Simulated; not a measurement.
# Refractive index and extinction of SiC

Moissanite 3C (SiC), cubic, space group F4̄3m (No. 216), with a = 4.358 Å. The response was computed with PBE, for independent particles, on a mesh of 6 × 6 × 6 k-points, with Gaussian lines of 0.25 eV full width. The curves follow from the dielectric function.

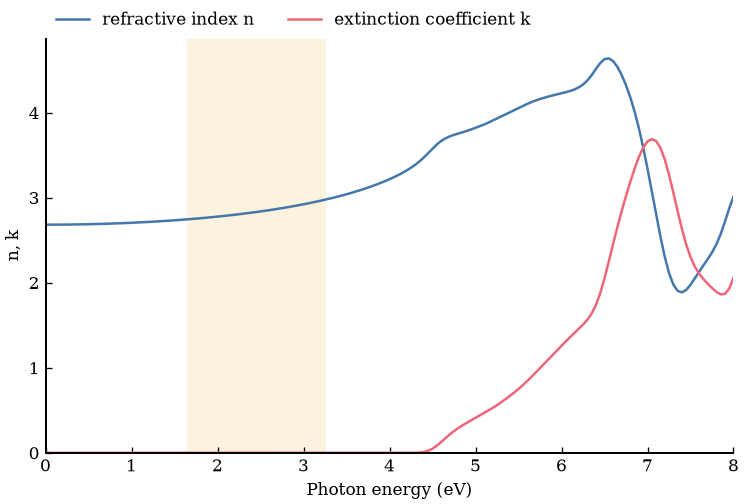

Far below the gap n is 2.68, and at 3 eV it has grown to 2.92. The smallest vertical gap on the mesh is 4.55 eV. n is largest at 6.5 eV, with 4.64. k, which sets how fast the wave dies away, is largest at 7.0 eV (3.69). Past its maximum n falls steeply while k is large: the anomalous dispersion of a strong absorption band. Visible light is shaded.

Weak waves in the curves can still stem from the k-mesh. Excitons, which would raise the index near the gap, are left out. Local fields are left out too. The smallest gap of all, 1.50 eV on the mesh, is indirect; the weak absorption that sets in there needs phonons and is missing here. PBE as a rule gives too small a gap, and with it too large a refractive index.

Run time: 1.4 s on 4 threads of Arm Neoverse V1, shared host (SCF and optical response, PBE, SiC, 2 atoms, k-mesh 9×9×9, cutoff 420 eV, dense mesh 6×6×6).
